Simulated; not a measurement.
**CH₅GaO₂Si: molecular dynamics (part 1 of 2)**

- system: CH₅GaO₂Si
- method: RKS revPBE-d3bjatm/6-31G*

The geometry comes from this level: PBE0-D4/def2-TZVP.

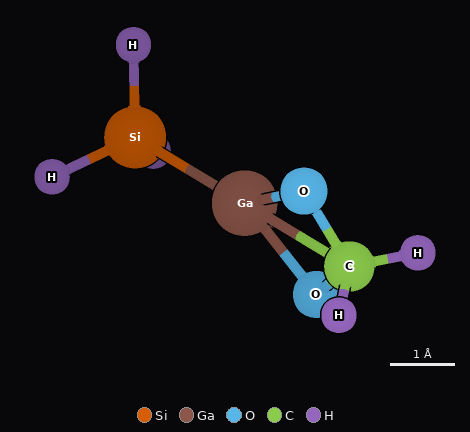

Figure 1. The structure as given in the input (ball-and-stick view, seen at a tilt). Sticks mark near contacts.

Input file:
```yaml
crystal:
  periodic: [false, false, false]
  atoms:
    - {symbol: Si, position_ang: [-2.261952, -0.490370, -0.546391]}
    - {symbol: Ga, position_ang: [-0.001674, 0.003379, -0.001078]}
    - {symbol: O, position_ang: [1.688149, -0.126006, -0.665867]}
    - {symbol: C, position_ang: [2.167395, 0.471151, 0.523243]}
    - {symbol: O, position_ang: [1.025577, 0.719348, 1.320260]}
    - {symbol: H, position_ang: [-3.151171, 0.445746, 0.184740]}
    - {symbol: H, position_ang: [-2.449442, -0.336954, -2.010346]}
    - {symbol: H, position_ang: [-2.556818, -1.888182, -0.142783]}
    - {symbol: H, position_ang: [2.854379, -0.210867, 1.042810]}
    - {symbol: H, position_ang: [2.685538, 1.412776, 0.295411]}
basis:
  gaussian: {orbitals: "6-31G*"}
hamiltonian: {xc: {name: revPBE}, dispersion: d3bjatm}
md: {timestep: 0.5 fs, n_steps: 50, ensemble: nve, temperature: 1500, initial_velocities: maxwell_boltzmann, seed: 557}
```

Machine: 4 threads of AMD EPYC, 15 GiB of memory available, shared host.

Command:
```bash
dft run in.yaml --threads 4 --pin off --events-out ev --progress --plain --max-ram 10444MiB
```

What the program printed:
```
Functional definition: revPBE
  name "revPBE"
  cite "Zhang & Yang, Phys. Rev. Lett. 80, 890 (1998) doi:10.1103/PhysRevLett.80.890"
  cite "Perdew, Burke & Ernzerhof, Phys. Rev. Lett. 77, 3865 (1996) doi:10.1103/PhysRevLett.77.3865"
  parameter kappa = 1.245
  parameter beta = 0.06672455060314922
  exchange = pbe_x(kappa = kappa, mu = beta*pi^2/3)
  correlation = pbe_c(beta = beta)
1255 factors; their error is unknown
mean field evaluation 1: about -65443.7049 eV, gradient 7.3e1 eV
mean field evaluation 2: about -65238.7333 eV, gradient 2.5e2 eV
mean field evaluation 4: about -65452.4425 eV, gradient 2.7e1 eV
mean field evaluation 8: about -65453.5946 eV, gradient 5.2e-1 eV
mean field evaluation 16: about -65453.5245 eV, gradient 1.4e-3 eV
mean field -65453.52451527 eV, -2405.3726599439 hartree, gradient 4.5e-5 eV, S^2 0.000000; 0 other end points of the search recorded, 0 dependent functions left out
the calculation of the forces begins
reference -65453.52457859 eV, -2405.3726622706 hartree; 36, 36 occupied and 73, 73 virtual orbitals, 1255 factors
md step     0: t =     0.00 fs  T =  1500.0 K  F+E_penalty+E_count = -65453.96964360 eV  E_kin = 1.551120 eV  conserved = -65452.41852361 eV  (29 SCF iters)
these checks for a lower state are left out or cut short: starts, cluster_reference, orbital_swaps, neighbouring_geometries, increment
1255 factors; their error is unknown
mean field -65453.49920789 eV, -2405.3717299147 hartree, gradient 1.3e-5 eV, S^2 0.000000; 0 other end points of the search recorded, 0 dependent functions left out
the calculation of the forces begins
reference -65453.49927120 eV, -2405.3717322415 hartree; 36, 36 occupied and 73, 73 virtual orbitals, 1255 factors
md step     1: t =     0.50 fs  T =  1476.4 K  F+E_penalty+E_count = -65453.94487522 eV  E_kin = 1.526708 eV  conserved = -65452.41816761 eV  (31 SCF iters, 3 dispersion substeps)
[... from here on the SCF iterations and repeated set-up lines of each step are left out, up to the last step ...]
md step     2: t =     1.00 fs  T =  1430.6 K  F+E_penalty+E_count = -65453.89686394 eV  E_kin = 1.479364 eV  conserved = -65452.41750024 eV  (31 SCF iters, 3 dispersion substeps)
md step     3: t =     1.50 fs  T =  1372.5 K  F+E_penalty+E_count = -65453.83603189 eV  E_kin = 1.419291 eV  conserved = -65452.41674049 eV  (31 SCF iters, 3 dispersion substeps)
md step     4: t =     2.00 fs  T =  1313.2 K  F+E_penalty+E_count = -65453.77409945 eV  E_kin = 1.357925 eV  conserved = -65452.41617415 eV  (31 SCF iters, 3 dispersion substeps)
md step     5: t =     2.50 fs  T =  1260.8 K  F+E_penalty+E_count = -65453.71979584 eV  E_kin = 1.303790 eV  conserved = -65452.41600590 eV  (31 SCF iters, 3 dispersion substeps)
md step     6: t =     3.00 fs  T =  1218.1 K  F+E_penalty+E_count = -65453.67581387 eV  E_kin = 1.259571 eV  conserved = -65452.41624250 eV  (31 SCF iters, 3 dispersion substeps)
md step     7: t =     3.50 fs  T =  1181.7 K  F+E_penalty+E_count = -65453.63867483 eV  E_kin = 1.221971 eV  conserved = -65452.41670425 eV  (31 SCF iters, 3 dispersion substeps)
md step     8: t =     4.00 fs  T =  1145.2 K  F+E_penalty+E_count = -65453.60136872 eV  E_kin = 1.184223 eV  conserved = -65452.41714526 eV  (32 SCF iters, 3 dispersion substeps)
md step     9: t =     4.50 fs  T =  1102.1 K  F+E_penalty+E_count = -65453.55704894 eV  E_kin = 1.139668 eV  conserved = -65452.41738098 eV  (30 SCF iters, 3 dispersion substeps)
md step    10: t =     5.00 fs  T =  1048.8 K  F+E_penalty+E_count = -65453.50187881 eV  E_kin = 1.084529 eV  conserved = -65452.41735018 eV  (30 SCF iters, 3 dispersion substeps)
md step    11: t =     5.50 fs  T =   985.4 K  F+E_penalty+E_count = -65453.43608923 eV  E_kin = 1.018995 eV  conserved = -65452.41709394 eV  (30 SCF iters, 3 dispersion substeps)
md step    12: t =     6.00 fs  T =   915.5 K  F+E_penalty+E_count = -65453.36344374 eV  E_kin = 0.946737 eV  conserved = -65452.41670708 eV  (31 SCF iters, 3 dispersion substeps)
md step    13: t =     6.50 fs  T =   844.7 K  F+E_penalty+E_count = -65453.28982821 eV  E_kin = 0.873537 eV  conserved = -65452.41629110 eV  (31 SCF iters, 3 dispersion substeps)
md step    14: t =     7.00 fs  T =   779.2 K  F+E_penalty+E_count = -65453.22167365 eV  E_kin = 0.805745 eV  conserved = -65452.41592904 eV  (31 SCF iters, 3 dispersion substeps)
md step    15: t =     7.50 fs  T =   724.3 K  F+E_penalty+E_count = -65453.16463158 eV  E_kin = 0.748955 eV  conserved = -65452.41567635 eV  (30 SCF iters, 3 dispersion substeps)
md step    16: t =     8.00 fs  T =   683.8 K  F+E_penalty+E_count = -65453.12266020 eV  E_kin = 0.707097 eV  conserved = -65452.41556349 eV  (30 SCF iters, 3 dispersion substeps)
md step    17: t =     8.50 fs  T =   659.4 K  F+E_penalty+E_count = -65453.09751767 eV  E_kin = 0.681919 eV  conserved = -65452.41559844 eV  (31 SCF iters, 3 dispersion substeps)
md step    18: t =     9.00 fs  T =   650.7 K  F+E_penalty+E_count = -65453.08861954 eV  E_kin = 0.672850 eV  conserved = -65452.41577003 eV  (32 SCF iters, 3 dispersion substeps)
md step    19: t =     9.50 fs  T =   654.9 K  F+E_penalty+E_count = -65453.09322680 eV  E_kin = 0.677181 eV  conserved = -65452.41604601 eV  (32 SCF iters, 3 dispersion substeps)
md step    20: t =    10.00 fs  T =   667.8 K  F+E_penalty+E_count = -65453.10697892 eV  E_kin = 0.690608 eV  conserved = -65452.41637096 eV  (31 SCF iters, 3 dispersion substeps)
md step    21: t =    10.50 fs  T =   684.8 K  F+E_penalty+E_count = -65453.12479300 eV  E_kin = 0.708126 eV  conserved = -65452.41666727 eV  (32 SCF iters, 3 dispersion substeps)
md step    22: t =    11.00 fs  T =   701.3 K  F+E_penalty+E_count = -65453.14209220 eV  E_kin = 0.725245 eV  conserved = -65452.41684767 eV  (32 SCF iters, 3 dispersion substeps)
md step    23: t =    11.50 fs  T =   714.9 K  F+E_penalty+E_count = -65453.15614959 eV  E_kin = 0.739308 eV  conserved = -65452.41684208 eV  (32 SCF iters, 3 dispersion substeps)
md step    24: t =    12.00 fs  T =   725.7 K  F+E_penalty+E_count = -65453.16709248 eV  E_kin = 0.750447 eV  conserved = -65452.41664550 eV  (32 SCF iters, 3 dispersion substeps)
md step    25: t =    12.50 fs  T =   736.5 K  F+E_penalty+E_count = -65453.17791133 eV  E_kin = 0.761561 eV  conserved = -65452.41635044 eV  (32 SCF iters, 3 dispersion substeps)
md step    26: t =    13.00 fs  T =   751.3 K  F+E_penalty+E_count = -65453.19302066 eV  E_kin = 0.776888 eV  conserved = -65452.41613224 eV  (32 SCF iters, 3 dispersion substeps)
md step    27: t =    13.50 fs  T =   773.1 K  F+E_penalty+E_count = -65453.21563926 eV  E_kin = 0.799473 eV  conserved = -65452.41616663 eV  (32 SCF iters, 3 dispersion substeps)
md step    28: t =    14.00 fs  T =   801.4 K  F+E_penalty+E_count = -65453.24522506 eV  E_kin = 0.828707 eV  conserved = -65452.41651822 eV  (32 SCF iters, 3 dispersion substeps)
md step    29: t =    14.50 fs  T =   831.2 K  F+E_penalty+E_count = -65453.27657522 eV  E_kin = 0.859493 eV  conserved = -65452.41708232 eV  (32 SCF iters, 3 dispersion substeps)
md step    30: t =    15.00 fs  T =   854.6 K  F+E_penalty+E_count = -65453.30139720 eV  E_kin = 0.883762 eV  conserved = -65452.41763506 eV  (32 SCF iters, 3 dispersion substeps)
md step    31: t =    15.50 fs  T =   864.2 K  F+E_penalty+E_count = -65453.31162278 eV  E_kin = 0.893668 eV  conserved = -65452.41795460 eV  (33 SCF iters, 3 dispersion substeps)
md step    32: t =    16.00 fs  T =   855.6 K  F+E_penalty+E_count = -65453.30270894 eV  E_kin = 0.884782 eV  conserved = -65452.41792647 eV  (32 SCF iters, 3 dispersion substeps)
md step    33: t =    16.50 fs  T =   829.5 K  F+E_penalty+E_count = -65453.27535590 eV  E_kin = 0.857775 eV  conserved = -65452.41758118 eV  (32 SCF iters, 3 dispersion substeps)
md step    34: t =    17.00 fs  T =   791.1 K  F+E_penalty+E_count = -65453.23507149 eV  E_kin = 0.818013 eV  conserved = -65452.41705884 eV  (32 SCF iters, 3 dispersion substeps)
md step    35: t =    17.50 fs  T =   748.0 K  F+E_penalty+E_count = -65453.19006383 eV  E_kin = 0.773523 eV  conserved = -65452.41654096 eV  (32 SCF iters, 3 dispersion substeps)
md step    36: t =    18.00 fs  T =   708.2 K  F+E_penalty+E_count = -65453.14850316 eV  E_kin = 0.732329 eV  conserved = -65452.41617404 eV  (32 SCF iters, 3 dispersion substeps)
md step    37: t =    18.50 fs  T =   677.2 K  F+E_penalty+E_count = -65453.11625570 eV  E_kin = 0.700229 eV  conserved = -65452.41602679 eV  (32 SCF iters, 3 dispersion substeps)
md step    38: t =    19.00 fs  T =   657.3 K  F+E_penalty+E_count = -65453.09577248 eV  E_kin = 0.679686 eV  conserved = -65452.41608621 eV  (31 SCF iters, 3 dispersion substeps)
md step    39: t =    19.50 fs  T =   647.8 K  F+E_penalty+E_count = -65453.08621460 eV  E_kin = 0.669925 eV  conserved = -65452.41628967 eV  (32 SCF iters, 3 dispersion substeps)
md step    40: t =    20.00 fs  T =   645.8 K  F+E_penalty+E_count = -65453.08437359 eV  E_kin = 0.667809 eV  conserved = -65452.41656413 eV  (32 SCF iters, 3 dispersion substeps)
md step    41: t =    20.50 fs  T =   646.9 K  F+E_penalty+E_count = -65453.08579384 eV  E_kin = 0.668940 eV  conserved = -65452.41685372 eV  (32 SCF iters, 3 dispersion substeps)
md step    42: t =    21.00 fs  T =   646.5 K  F+E_penalty+E_count = -65453.08570128 eV  E_kin = 0.668582 eV  conserved = -65452.41711963 eV  (31 SCF iters, 3 dispersion substeps)
md step    43: t =    21.50 fs  T =   640.6 K  F+E_penalty+E_count = -65453.07971306 eV  E_kin = 0.662389 eV  conserved = -65452.41732369 eV  (32 SCF iters, 3 dispersion substeps)
md step    44: t =    22.00 fs  T =   625.8 K  F+E_penalty+E_count = -65453.06454316 eV  E_kin = 0.647133 eV  conserved = -65452.41741028 eV  (31 SCF iters, 3 dispersion substeps)
md step    45: t =    22.50 fs  T =   601.1 K  F+E_penalty+E_count = -65453.03891598 eV  E_kin = 0.621604 eV  conserved = -65452.41731240 eV  (32 SCF iters, 3 dispersion substeps)
md step    46: t =    23.00 fs  T =   568.2 K  F+E_penalty+E_count = -65453.00459294 eV  E_kin = 0.587612 eV  conserved = -65452.41698055 eV  (32 SCF iters, 3 dispersion substeps)
md step    47: t =    23.50 fs  T =   532.4 K  F+E_penalty+E_count = -65452.96700534 eV  E_kin = 0.550561 eV  conserved = -65452.41644445 eV  (32 SCF iters, 3 dispersion substeps)
md step    48: t =    24.00 fs  T =   501.7 K  F+E_penalty+E_count = -65452.93465902 eV  E_kin = 0.518810 eV  conserved = -65452.41584947 eV  (31 SCF iters, 3 dispersion substeps)
md step    49: t =    24.50 fs  T =   484.9 K  F+E_penalty+E_count = -65452.91681168 eV  E_kin = 0.501385 eV  conserved = -65452.41542685 eV  (31 SCF iters, 3 dispersion substeps)
these checks for a lower state are left out or cut short: starts, cluster_reference, orbital_swaps, neighbouring_geometries, increment
1255 factors; their error is unknown
mean field -65452.46919821 eV, -2405.3338777572 hartree, gradient 2.3e-5 eV, S^2 0.000000; 0 other end points of the search recorded, 0 dependent functions left out
the calculation of the forces begins
reference -65452.46926158 eV, -2405.3338800858 hartree; 36, 36 occupied and 73, 73 virtual orbitals, 1255 factors
1255 factors; their error is unknown
mean field evaluation 416: about -65175.2742 eV, gradient 2.7e2 eV
mean field -65452.46919821 eV, -2405.3338777572 hartree, gradient 2.3e-5 eV, S^2 0.000000; 1 other end points of the search recorded, 0 dependent functions left out
the calculation of the forces begins
reference -65452.46926158 eV, -2405.3338800858 hartree; 36, 36 occupied and 73, 73 virtual orbitals, 1255 factors
md step    50: t =    25.00 fs  T =   488.0 K  F+E_penalty+E_count = -65452.91996179 eV  E_kin = 0.504588 eV  conserved = -65452.41537404 eV  (31 SCF iters, 3 dispersion substeps)
```

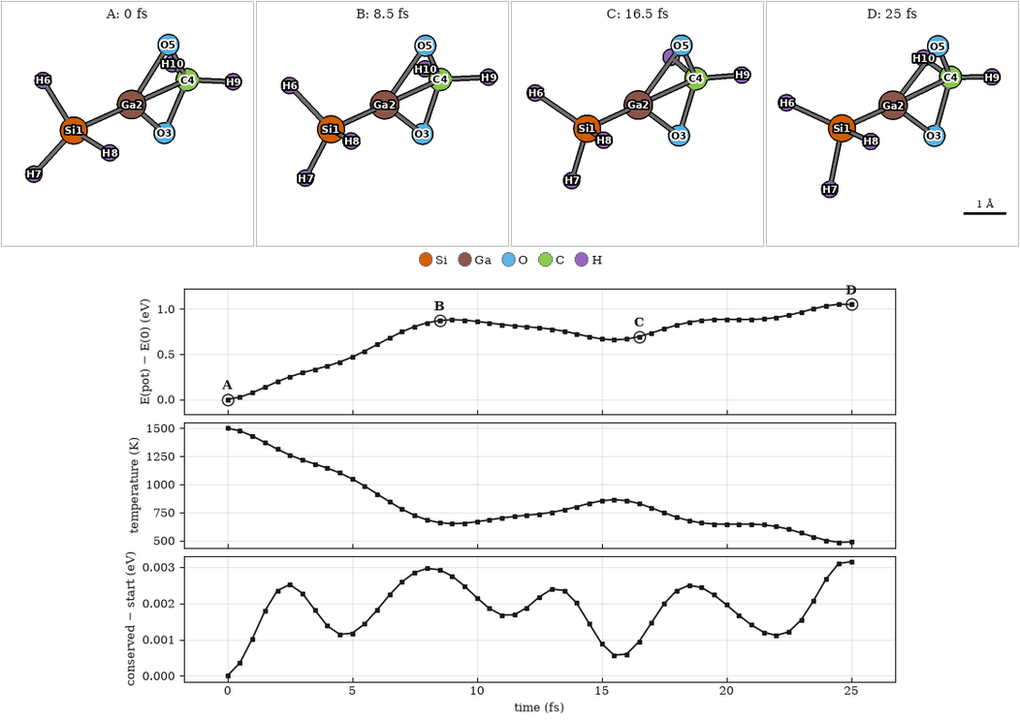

Figure 2. Frames of the molecular dynamics (ball-and-stick, seen at a tilt) above the curves, on which the letters mark them. The trajectory kept here has 51 frames over 25 fs. The temperature starts at 1500 K, ranges from 485 to 1500 K and averages 689 K over the second half. The potential energy ends 1.050 eV above its first value. The conserved quantity stays within 0.0032 eV. After an unweighted best fit of the last frame on the first, the root-mean-square displacement is 0.41 Å, and H6 has moved furthest (0.68 Å).

```
Total energy: -65452.92002515 eV, -2405.3504453417 hartree
Atom 0 at    -2.196478    -0.497857    -0.452249 Å, force    -1.219129    -1.491603    -1.720369 eV/Å
Atom 1 at    -0.051591     0.044743    -0.045913 Å, force     2.671707    -0.604492     0.604726 eV/Å
Atom 2 at     1.780823    -0.185785    -0.688946 Å, force    -1.127533     0.887703     0.882683 eV/Å
Atom 3 at     2.151438     0.538107     0.540038 Å, force    -1.344907    -0.416186    -1.353742 eV/Å
Atom 4 at     1.024412     0.538554     1.402284 Å, force    -0.440544    -0.491579     0.418996 eV/Å
Atom 5 at    -2.742441     0.890581    -0.737644 Å, force    -0.660651    -0.437389     0.565866 eV/Å
Atom 6 at    -2.001727    -0.963216    -1.912761 Å, force    -0.041753     0.158485     0.450156 eV/Å
Atom 7 at    -2.849300    -1.855049     0.116839 Å, force     0.309274     1.677205    -0.015120 eV/Å
Atom 8 at     3.077646     0.144996     0.887938 Å, force     0.948721    -0.988875     1.017025 eV/Å
Atom 9 at     2.264481     1.573225     0.357982 Å, force     0.904815     1.706731    -0.850220 eV/Å
Dipole moment:    -0.632141     0.060508    -0.045177 e Å
```

Trajectory as extended XYZ (Å, eV, eV/Å), 21 of the 51 frames kept, from step=0 to step=50:
```
10
Properties=species:S:1:pos:R:3:forces:R:3 step=0 time_fs=0.0 energy=-65453.96964 temperature=1500.0
Si   -2.2620   -0.4904   -0.5464    0.1147   0.0272   0.0272
Ga   -0.0017    0.0034   -0.0011   -1.1264  -0.2392  -0.2741
O     1.6881   -0.1260   -0.6659    0.6117  -0.4338  -1.0820
C     2.1674    0.4712    0.5232    0.3895   0.0836   0.0958
O     1.0256    0.7193    1.3203   -0.1465   0.5349   1.1937
H    -3.1512    0.4457    0.1847   -0.1734   0.1583   0.1264
H    -2.4494   -0.3370   -2.0103   -0.0505   0.0193  -0.2612
H    -2.5568   -1.8882   -0.1428   -0.0748  -0.2482   0.0640
H     2.8544   -0.2109    1.0428    0.2570  -0.2311   0.1839
H     2.6855    1.4128    0.2954    0.1988   0.3289  -0.0738
10
Properties=species:S:1:pos:R:3:forces:R:3 step=2 time_fs=1.0 energy=-65453.89686 temperature=1430.6
Si   -2.2540   -0.4916   -0.5396    0.0334   0.6236  -0.4860
Ga   -0.0055    0.0056   -0.0036   -0.8465  -0.2884  -0.2413
O     1.6964   -0.1284   -0.6621    0.2961  -0.4994  -1.2709
C     2.1691    0.4811    0.5162   -0.4225  -0.5232   0.2123
O     1.0197    0.7050    1.3239    0.0633   0.7919   1.0509
H    -3.1709    0.4384    0.1706   -0.0919   0.2447   0.0337
H    -2.3729   -0.3427   -2.0339   -0.0963  -0.0315   0.1267
H    -2.6179   -1.8346   -0.1221   -0.1214  -0.8831   0.1777
H     2.8336   -0.1870    1.0390    0.7465  -0.6824   0.5272
H     2.6972    1.3804    0.2662    0.4392   1.2478  -0.1305
```

Time and hardware: the run behind this (10 atoms in its input) needed 27 s of wall time on 4 threads of AMD EPYC 9R45. The machine was shared, and the program was a development build.
